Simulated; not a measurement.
Geometry relaxation, with input and output: WS2 (part 1 of 2)

The run: geometry relaxation of WS2 (3 atoms in the cell). Method and program: DFT PBE+D3(BJ), scalar-relativistic, plane waves, PAW, no spin polarisation.

The structure derives from an entry of the Crystallography Open Database. It belongs to a series of runs on one base structure; here: relaxed at 5 GPa. Figures and captions count atoms from 1; the log counts them from 0 in places.

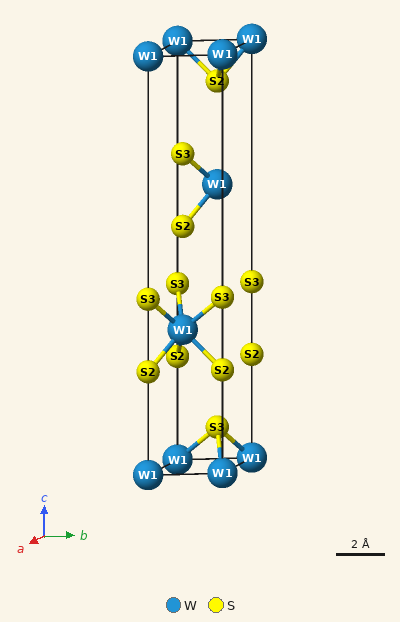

Fig. 1: The structure as given in the input (ball-and-stick view of the cell 3 times as large as that of the calculation, set on its symmetry axes, seen slightly off an axis; atoms are numbered from 1 in the order of the input).

### Input file
```yaml
crystal:
  lattice:
    - [1.5787169429, 0.911472652, 6.041219483]
    - [-1.5787169429, 0.911472652, 6.041219483]
    - [0.0, -1.822945304, 6.041219483]
  atoms:
    - { symbol: W, position: [-0.0006545456, -0.0006545456, -0.0006545456] }
    - { symbol: S, position: [0.7527483407, 0.7527483407, 0.7527483407] }
    - { symbol: S, position: [0.5792062049, 0.5792062049, 0.5792062049] }
basis:
  ecutwfc: 420
kpoints:
  mp_grid: { grid: [12, 12, 12] }
hamiltonian:
  xc: pbe
  dispersion: d3bj
scf:
  occupations: { method: fixed }
output:
  forces: true
  stress: true
  eigenvalues: true
  write_density: true
  write_potential: true
  elf: true
  volumetric_format: npy
relax:
  adjacent_minimum: "off"
  f_tol: 0.001
  max_steps: 60
  cell: { stress_tol: 0.02, p_target: 5.0 }
```

Hardware: 1 thread of Arm Neoverse V1, 24 GiB of memory available, shared host.

Launched with:
```bash
dft run input.yaml --threads 1 --pin off --max-ram 3072MiB --backend cpu --events-out ev --progress --plain --runs-dir out
```

### Log
```
basis.fft_grid_basis auto: the FFT boxes are laid along the combinations [[1, -1, 0], [0, 1, 0], [0, -1, 1]] of the cell's own vectors, 3.157, 6.310 and 3.157 Å long. The dense box has 24×45×24 points. Along the cell's own vectors, as sized, it would have 45×45×45, 3.52 times as many. Of the 6 symmetry operations that the crystal satisfies within crystal.symmetry.tolerance (time reversal apart; of a slab, those that keep its plane) the dense box along the cell's own vectors carries 6, and the one as laid loses 4 of those. basis.fft_grid_basis: typed keeps the cell's own vectors: state it where this run's energies or levels are differenced outside the engine with another run's, or held beside a run that keeps those vectors. Those combinations have planes normal to reciprocal vector 3, as the cell's own vectors have. Each planar average written beside output.write_density, output.write_potential has a row for each plane of the box: 24. The volumetric files lie along those combinations, not along the cell's own vectors: a cube or XSF file states them, and fields.json those of NumPy files.
Engine: dft, aarch64-unknown-linux-gnu
Pseudopotentials: kind: paw
Pseudopotential: W, paw, valence charge 14, recommended cutoff 420 eV (normal), W.paw
Pseudopotential: S, paw, valence charge 6, recommended cutoff 420 eV (normal), S.paw
Functional definition: PBE
  parameter kappa = 0.804
  parameter beta = 0.06672455060314922
  exchange = pbe_x(kappa = kappa, mu = beta*pi^2/3)
  correlation = pbe_c(beta = beta)
Crystal: 3 atoms, lattice volume = 52.158 Å³
Basis set: ecut = 420 eV, 999 PW (Γ), FFT grids on a1−a2, a2, −a2+a3, exchange–correlation on 48×90×48 points (8 copies of the dense FFT grid, shifted against one another)
Bands: 17, of which v1, the nominal top of the filled ones, is band 13 counted from 1 (12 counted from 0)
Symmetry: 6 space group operations
Space group: R3m (ITA 160), of the structure as read, at distance tolerance 3.7e-5 Å
k-points: 189 of 1728 (time reversal used)
Non-local potential: W, projectors of the file, l = 0: 3, l = 1: 2, l = 2: 2, l = 3: 1
Non-local potential: S, projectors of the file, l = 0: 2, l = 1: 2, l = 2: 2
PAW form: soft (Blöchl's): semilocal exchange-correlation on the pseudo side does not see the compensation charge
PAW one-centre angular grid: W, 590 points (default); XC on 64 Gauss nodes
PAW one-centre angular grid: S, 110 points (default); XC on 64 Gauss nodes
Initial density: superposition of atomic densities (neutral atoms: chi_scale 0, normalization atom), corrected by the library's trained network
Initial wavefunctions: pseudopotential atomic-orbital guess
Functional: x = pbe(κ = 0.804, μ = 0.2195149727645171), c = pbe(β = 0.06672455060314922)
SCF iter   1: F=—  HF=-12192.653452 eV  |F-HF|=—  |Δ(HF+E_count)|=         —  Δρ=5.16e-3  dr2=5.42e-3  ethr=1.77e-3  ⟨swp⟩=5.0  Hψ=15946  notcnv=0  defer=306
preconditioner: auto → none  [insulator: Δε(μ)=0.919 eV  Ē_g=8.834 eV  n_scr=16 (ndim 8)  ℏωp=21.8 eV  f_vac=0.009  ε∞_Penn≈7.1]
SCF iter   2: F=—  HF=-12192.657001 eV  |F-HF|=—  |Δ(HF+E_count)|=   3.55e-3  Δρ=2.87e-3  dr2=3.58e-3  ethr=2.08e-5  ⟨swp⟩=2.0  Hψ=6320  notcnv=0  defer=376
SCF iter   3: F=—  HF=-12192.658554 eV  |F-HF|=—  |Δ(HF+E_count)|=   1.55e-3  Δρ=2.20e-3  dr2=4.88e-3  ethr=1.38e-5  ⟨swp⟩=2.4  Hψ=5008  notcnv=0  defer=378
SCF iter   4: F=—  HF=-12192.658556 eV  |F-HF|=—  |Δ(HF+E_count)|=   1.49e-6  Δρ=6.54e-4  dr2=1.35e-4  ethr=1.38e-5  ⟨swp⟩=2.1  Hψ=4673  notcnv=0  defer=378
SCF iter   5: F=—  HF=-12192.658682 eV  |F-HF|=—  |Δ(HF+E_count)|=   1.26e-4  Δρ=1.04e-4  dr2=6.13e-6  ethr=5.19e-7  ⟨swp⟩=2.0  Hψ=4859  notcnv=0  defer=355
SCF iter   6: F=—  HF=-12192.658682 eV  |F-HF|=—  |Δ(HF+E_count)|=   6.61e-7  Δρ=5.06e-5  dr2=1.01e-6  ethr=2.36e-8  ⟨swp⟩=2.2  Hψ=4647  notcnv=0
SCF iter   7: F=-12192.658683 eV  HF=-12192.658683 eV  |F-HF|=1.12e-7  |Δ(HF+E_count)|=   7.05e-7  Δρ=1.53e-5  dr2=7.12e-8  ethr=3.85e-10  ⟨swp⟩=10.0  Hψ=27339  notcnv=0
SCF 1 converged in 7 iterations: F = -12192.658683 eV  dr2 = 7.12e-8
  greatest PAW one-centre occupation: 1.000 electrons in one spin orbital (limit 2), on the W atom at site 0 (counted from 0), in its partial waves of l = 0
relax step   1: F+E_penalty+E_count = -12192.65868316 eV  Δ(F+E_penalty+E_count) = +0.000e0 eV  max|allowed force component| = 3.212e-4 eV/Å  Δτ_max = 0.0000 Å  P = +0.001 GPa  Ω = 52.158 Å³  (7 SCF iters, dr2 threshold 1.00e-7 eV, accepted)
Crystal: 3 atoms, lattice volume = 46.819 Å³
Basis set: ecut = 420 eV, 925 PW (Γ), FFT grids on a1−a2, a2, −a2+a3, exchange–correlation on 48×90×48 points (8 copies of the dense FFT grid, shifted against one another)
Initial density: handed on by an earlier stage of this run
Initial wavefunctions: those handed on with the density
iter 1 solved again at ethr=3.71e-4 eV; its pass at ethr=3.10e-3 eV (dr2=9.65e-2 eV) is discarded
SCF iter   1: F=—  HF=-12192.533513 eV  |F-HF|=—  |Δ(HF+E_count)|=         —  Δρ=9.49e-3  dr2=9.74e-2  ethr=3.71e-4  ⟨swp⟩=1.0  Hψ=17744  notcnv=0  defer=207
preconditioner: auto → none  [insulator: Δε(μ)=0.520 eV  Ē_g=9.138 eV  n_scr=10 (ndim 8)  ℏωp=23.0 eV  f_vac=0.000  ε∞_Penn≈7.3]
SCF iter   2: F=—  HF=-12192.557033 eV  |F-HF|=—  |Δ(HF+E_count)|=   2.35e-2  Δρ=1.27e-2  dr2=2.69e-1  ethr=3.71e-4  ⟨swp⟩=2.9  Hψ=5231  notcnv=0  defer=375  recentre
SCF iter   3: F=—  HF=-12192.517482 eV  |F-HF|=—  |Δ(HF+E_count)|=   3.96e-2  Δρ=4.99e-3  dr2=1.56e-2  ethr=3.71e-4  ⟨swp⟩=2.6  Hψ=5474  notcnv=0  defer=376
SCF iter   4: F=—  HF=-12192.515290 eV  |F-HF|=—  |Δ(HF+E_count)|=   2.19e-3  Δρ=1.50e-3  dr2=4.66e-4  ethr=6.00e-5  ⟨swp⟩=2.1  Hψ=4864  notcnv=0  defer=378
SCF iter   5: F=—  HF=-12192.515379 eV  |F-HF|=—  |Δ(HF+E_count)|=   8.87e-5  Δρ=1.93e-4  dr2=2.44e-5  ethr=1.79e-6  ⟨swp⟩=2.4  Hψ=4851  notcnv=0  defer=377
SCF iter   6: F=—  HF=-12192.515377 eV  |F-HF|=—  |Δ(HF+E_count)|=   2.07e-6  Δρ=1.18e-4  dr2=1.87e-5  ethr=9.40e-8  ⟨swp⟩=2.0  Hψ=4751  notcnv=0  defer=14
SCF iter   7: F=—  HF=-12192.515373 eV  |F-HF|=—  |Δ(HF+E_count)|=   3.59e-6  Δρ=3.46e-5  dr2=3.54e-7  ethr=7.18e-8  ⟨swp⟩=2.1  Hψ=4196  notcnv=0  defer=13
SCF iter   8: F=-12192.515374 eV  HF=-12192.515374 eV  |F-HF|=5.14e-9  |Δ(HF+E_count)|=   9.78e-8  Δρ=6.91e-6  dr2=9.79e-9  ethr=1.15e-9  ⟨swp⟩=12.0  Hψ=27506  notcnv=0
SCF 2 converged in 8 iterations: F = -12192.515374 eV  dr2 = 9.79e-9
relax step   2: F+E_penalty+E_count = -12192.51537360 eV  Δ(F+E_penalty+E_count) = +1.433e-1 eV  max|allowed force component| = 3.441e-1 eV/Å  Δτ_max = 0.1152 Å  P = +8.497 GPa  Ω = 46.819 Å³  energy of the carried Pulay correction = +1.033e-3 eV  (8 SCF iters, dr2 threshold 3.00e-7 eV, accepted)
Crystal: 3 atoms, lattice volume = 48.934 Å³
Basis set: ecut = 420 eV, 961 PW (Γ), FFT grids on a1−a2, a2, −a2+a3, exchange–correlation on 48×90×48 points (8 copies of the dense FFT grid, shifted against one another)
iter 1 solved again at ethr=9.77e-5 eV; its pass at ethr=3.10e-3 eV (dr2=2.54e-2 eV) is discarded
SCF iter   1: F=—  HF=-12192.624285 eV  |F-HF|=—  |Δ(HF+E_count)|=         —  Δρ=4.00e-3  dr2=2.34e-2  ethr=9.77e-5  ⟨swp⟩=2.0  Hψ=17576  notcnv=0  defer=351
preconditioner: auto → none  [insulator: Δε(μ)=0.717 eV  Ē_g=9.034 eV  n_scr=16 (ndim 8)  ℏωp=22.5 eV  f_vac=0.004  ε∞_Penn≈7.2]
SCF iter   2: F=—  HF=-12192.630249 eV  |F-HF|=—  |Δ(HF+E_count)|=   5.96e-3  Δρ=6.16e-3  dr2=6.56e-2  ethr=8.99e-5  ⟨swp⟩=2.9  Hψ=5174  notcnv=0  defer=377  recentre
SCF iter   3: F=—  HF=-12192.620374 eV  |F-HF|=—  |Δ(HF+E_count)|=   9.88e-3  Δρ=1.95e-3  dr2=2.85e-3  ethr=8.99e-5  ⟨swp⟩=2.5  Hψ=5082  notcnv=0  defer=376
SCF iter   4: F=—  HF=-12192.619999 eV  |F-HF|=—  |Δ(HF+E_count)|=   3.75e-4  Δρ=6.22e-4  dr2=8.85e-5  ethr=1.10e-5  ⟨swp⟩=2.1  Hψ=4840  notcnv=0  defer=378
SCF iter   5: F=—  HF=-12192.620031 eV  |F-HF|=—  |Δ(HF+E_count)|=   3.20e-5  Δρ=8.00e-5  dr2=3.08e-6  ethr=3.40e-7  ⟨swp⟩=2.5  Hψ=4943  notcnv=0  defer=125
SCF iter   6: F=—  HF=-12192.620031 eV  |F-HF|=—  |Δ(HF+E_count)|=   3.44e-7  Δρ=4.05e-5  dr2=2.68e-6  ethr=1.18e-8  ⟨swp⟩=2.0  Hψ=4839  notcnv=0  defer=128
SCF iter   7: F=-12192.620031 eV  HF=-12192.620031 eV  |F-HF|=8.82e-8  |Δ(HF+E_count)|=   4.70e-7  Δρ=1.42e-5  dr2=1.60e-7  ethr=1.15e-9  ⟨swp⟩=10.9  Hψ=27819  notcnv=0
SCF 3 converged in 7 iterations: F = -12192.620031 eV  dr2 = 1.60e-7
relax step   3: F+E_penalty+E_count = -12192.62003053 eV  Δ(F+E_penalty+E_count) = -1.047e-1 eV  max|allowed force component| = 5.600e-2 eV/Å  Δτ_max = 0.0443 Å  P = +4.324 GPa  Ω = 48.934 Å³  energy of the carried Pulay correction = +6.116e-4 eV  (7 SCF iters, dr2 threshold 3.00e-7 eV, accepted)
Crystal: 3 atoms, lattice volume = 48.603 Å³
Basis set: ecut = 420 eV, 955 PW (Γ), FFT grids on a1−a2, a2, −a2+a3, exchange–correlation on 48×90×48 points (8 copies of the dense FFT grid, shifted against one another)
iter 1 solved again at ethr=8.42e-7 eV; its pass at ethr=3.10e-3 eV (dr2=2.19e-4 eV) is discarded
SCF iter   1: F=—  HF=-12192.611429 eV  |F-HF|=—  |Δ(HF+E_count)|=         —  Δρ=8.41e-4  dr2=2.27e-4  ethr=8.42e-7  ⟨swp⟩=2.0  Hψ=19406  notcnv=0  defer=378
preconditioner: auto → none  [insulator: Δε(μ)=0.649 eV  Ē_g=9.038 eV  n_scr=16 (ndim 8)  ℏωp=22.6 eV  f_vac=0.001  ε∞_Penn≈7.3]
SCF iter   2: F=—  HF=-12192.611403 eV  |F-HF|=—  |Δ(HF+E_count)|=   2.60e-5  Δρ=3.93e-4  dr2=6.43e-5  ethr=8.42e-7  ⟨swp⟩=2.0  Hψ=4523  notcnv=0  defer=378
SCF iter   3: F=—  HF=-12192.611425 eV  |F-HF|=—  |Δ(HF+E_count)|=   2.27e-5  Δρ=3.20e-4  dr2=1.58e-4  ethr=2.47e-7  ⟨swp⟩=2.0  Hψ=4532  notcnv=0  defer=378  recentre
SCF iter   4: F=—  HF=-12192.611402 eV  |F-HF|=—  |Δ(HF+E_count)|=   2.37e-5  Δρ=1.02e-4  dr2=4.50e-6  ethr=2.47e-7  ⟨swp⟩=2.0  Hψ=4515  notcnv=0  defer=378
SCF iter   5: F=—  HF=-12192.611402 eV  |F-HF|=—  |Δ(HF+E_count)|=   4.21e-7  Δρ=2.62e-5  dr2=7.24e-7  ethr=1.73e-8  ⟨swp⟩=2.2  Hψ=4353  notcnv=0  defer=378
SCF iter   6: F=-12192.611402 eV  HF=-12192.611402 eV  |F-HF|=4.50e-8  |Δ(HF+E_count)|=   8.81e-8  Δρ=1.07e-5  dr2=8.06e-8  ethr=1.15e-9  ⟨swp⟩=14.0  Hψ=27434  notcnv=0
SCF 4 converged in 6 iterations: F = -12192.611402 eV  dr2 = 8.06e-8
relax step   4: F+E_penalty+E_count = -12192.61140195 eV  Δ(F+E_penalty+E_count) = +8.629e-3 eV  max|allowed force component| = 3.012e-2 eV/Å  Δτ_max = 0.0094 Å  P = +4.784 GPa  Ω = 48.603 Å³  energy of the carried Pulay correction = +6.770e-4 eV  (6 SCF iters, dr2 threshold 3.00e-7 eV, accepted)
Crystal: 3 atoms, lattice volume = 48.547 Å³
iter 1 solved again at ethr=4.93e-8 eV; its pass at ethr=3.10e-3 eV (dr2=1.28e-5 eV) is discarded
SCF iter   1: F=—  HF=-12192.609707 eV  |F-HF|=—  |Δ(HF+E_count)|=         —  Δρ=1.19e-4  dr2=1.26e-5  ethr=4.93e-8  ⟨swp⟩=2.7  Hψ=16739  notcnv=0  defer=359
preconditioner: auto → none  [insulator: Δε(μ)=0.646 eV  Ē_g=9.044 eV  n_scr=16 (ndim 8)  ℏωp=22.6 eV  f_vac=0.001  ε∞_Penn≈7.2]
SCF iter   2: F=—  HF=-12192.609714 eV  |F-HF|=—  |Δ(HF+E_count)|=   6.44e-6  Δρ=1.25e-4  dr2=2.66e-5  ethr=4.83e-8  ⟨swp⟩=2.0  Hψ=4533  notcnv=0  defer=360
SCF iter   3: F=—  HF=-12192.609710 eV  |F-HF|=—  |Δ(HF+E_count)|=   3.86e-6  Δρ=4.86e-5  dr2=2.52e-6  ethr=4.83e-8  ⟨swp⟩=2.0  Hψ=4524  notcnv=0  defer=357
SCF iter   4: F=-12192.609709 eV  HF=-12192.609710 eV  |F-HF|=1.00e-7  |Δ(HF+E_count)|=   2.93e-7  Δρ=1.58e-5  dr2=1.72e-7  ethr=1.15e-9  ⟨swp⟩=11.2  Hψ=27466  notcnv=0
SCF 5 converged in 4 iterations: F = -12192.609709 eV  dr2 = 1.72e-7
relax step   5: F+E_penalty+E_count = -12192.60970943 eV  Δ(F+E_penalty+E_count) = +1.693e-3 eV  max|allowed force component| = 2.338e-3 eV/Å  Δτ_max = 0.0004 Å  P = +4.992 GPa  Ω = 48.547 Å³  energy of the carried Pulay correction = +6.881e-4 eV  (4 SCF iters, dr2 threshold 3.00e-7 eV, accepted)
Crystal: 3 atoms, lattice volume = 48.549 Å³
iter 1 solved again at ethr=1.03e-9 eV; its pass at ethr=3.10e-3 eV (dr2=2.68e-7 eV) is discarded
SCF iter   1: F=—  HF=-12192.609775 eV  |F-HF|=—  |Δ(HF+E_count)|=         —  Δρ=1.68e-5  dr2=2.68e-7  ethr=1.03e-9  ⟨swp⟩=2.0  Hψ=16248  notcnv=0
preconditioner: auto → none  [insulator: Δε(μ)=0.646 eV  Ē_g=9.045 eV  n_scr=16 (ndim 8)  ℏωp=22.6 eV  f_vac=0.002  ε∞_Penn≈7.2]
SCF iter   2: F=—  HF=-12192.609779 eV  |F-HF|=—  |Δ(HF+E_count)|=   4.62e-6  Δρ=1.72e-5  dr2=5.09e-7  ethr=1.03e-9  ⟨swp⟩=2.0  Hψ=4792  notcnv=0
SCF iter   3: F=—  HF=-12192.609779 eV  |F-HF|=—  |Δ(HF+E_count)|=   8.45e-8  Δρ=6.28e-6  dr2=3.71e-8  ethr=1.03e-9  ⟨swp⟩=2.0  Hψ=4478  notcnv=0
SCF iter   4: F=—  HF=-12192.609779 eV  |F-HF|=—  |Δ(HF+E_count)|=  1.15e-10  Δρ=3.76e-6  dr2=1.98e-8  ethr=1.43e-10  ⟨swp⟩=2.0  Hψ=4426  notcnv=0
SCF iter   5: F=—  HF=-12192.609779 eV  |F-HF|=—  |Δ(HF+E_count)|=   3.22e-9  Δρ=9.70e-7  dr2=4.46e-10  ethr=7.63e-11  ⟨swp⟩=2.1  Hψ=3948  notcnv=0
SCF iter   6: F=-12192.609779 eV  HF=-12192.609779 eV  |F-HF|=1.09e-11  |Δ(HF+E_count)|=  8.55e-11  Δρ=1.92e-7  dr2=1.72e-11  ethr=1.31e-12  ⟨swp⟩=8.3  Hψ=20272  notcnv=0
SCF 6 converged in 6 iterations: F = -12192.609779 eV  dr2 = 1.72e-11
relax step   6: F+E_penalty+E_count = -12192.60977929 eV  Δ(F+E_penalty+E_count) = -6.986e-5 eV  max|allowed force component| = 1.560e-4 eV/Å  Δτ_max = 0.0002 Å  P = +5.001 GPa  Ω = 48.549 Å³  energy of the carried Pulay correction = +6.877e-4 eV  (6 SCF iters, dr2 threshold 3.42e-10 eV, accepted)
Initial wavefunctions: pseudopotential atomic-orbital guess (no wavefunctions were taken with the density)
iter 1 solved again at ethr=1.91e-7 eV; its pass at ethr=3.10e-3 eV (dr2=4.95e-5 eV) is discarded
SCF iter   1: F=—  HF=-12192.609162 eV  |F-HF|=—  |Δ(HF+E_count)|=         —  Δρ=1.24e-4  dr2=1.01e-6  ethr=1.91e-7  ⟨swp⟩=3.0  Hψ=24426  notcnv=0  defer=377
SCF iter   2: F=—  HF=-12192.609167 eV  |F-HF|=—  |Δ(HF+E_count)|=   4.84e-6  Δρ=6.03e-5  dr2=2.24e-7  ethr=3.90e-9  ⟨swp⟩=2.7  Hψ=5530  notcnv=0  defer=266
SCF iter   3: F=—  HF=-12192.609167 eV  |F-HF|=—  |Δ(HF+E_count)|=   1.72e-7  Δρ=5.77e-6  dr2=4.81e-8  ethr=8.62e-10  ⟨swp⟩=2.0  Hψ=5579  notcnv=0  defer=267
SCF iter   4: F=—  HF=-12192.609167 eV  |F-HF|=—  |Δ(HF+E_count)|=   2.52e-9  Δρ=5.16e-6  dr2=3.23e-8  ethr=1.85e-10  ⟨swp⟩=2.0  Hψ=4524  notcnv=0  defer=267
SCF iter   5: F=—  HF=-12192.609167 eV  |F-HF|=—  |Δ(HF+E_count)|=   3.61e-9  Δρ=2.14e-6  dr2=5.03e-9  ethr=1.24e-10  ⟨swp⟩=1.0  Hψ=3213  notcnv=0  defer=267
SCF iter   6: F=—  HF=-12192.609167 eV  |F-HF|=—  |Δ(HF+E_count)|=  5.42e-10  Δρ=6.34e-7  dr2=3.80e-10  ethr=1.93e-11  ⟨swp⟩=2.0  Hψ=3744  notcnv=0  defer=267
SCF iter   7: F=—  HF=-12192.609167 eV  |F-HF|=—  |Δ(HF+E_count)|=  2.18e-11  Δρ=1.62e-7  dr2=2.28e-11  ethr=1.46e-12  ⟨swp⟩=2.1  Hψ=4375  notcnv=0  defer=267
SCF iter   8: F=-12192.609167 eV  HF=-12192.609167 eV  |F-HF|=9.09e-12  |Δ(HF+E_count)|=  3.64e-12  Δρ=3.91e-8  dr2=4.01e-13  ethr=1.00e-12  ⟨swp⟩=9.1  Hψ=18824  notcnv=0
SCF 7 converged in 8 iterations: F = -12192.609167 eV  dr2 = 4.01e-13
relax step   7: F+E_penalty+E_count = -12192.60916683 eV  Δ(F+E_penalty+E_count) = +6.125e-4 eV  max|allowed force component| = 3.994e-4 eV/Å  Δτ_max = 0.0000 Å  P = +4.998 GPa  Ω = 48.549 Å³  stress off target by 6.71e-3 GPa  SCF on the basis re-selected at this cell (its energy is not comparable with the rows above)  (8 SCF iters)
```

The PBE+D3(BJ) cell relaxation behind this (3 atoms in its input) took 2.5 min of wall time on one thread of Arm Neoverse V1. The machine was shared, and the program was a development build.
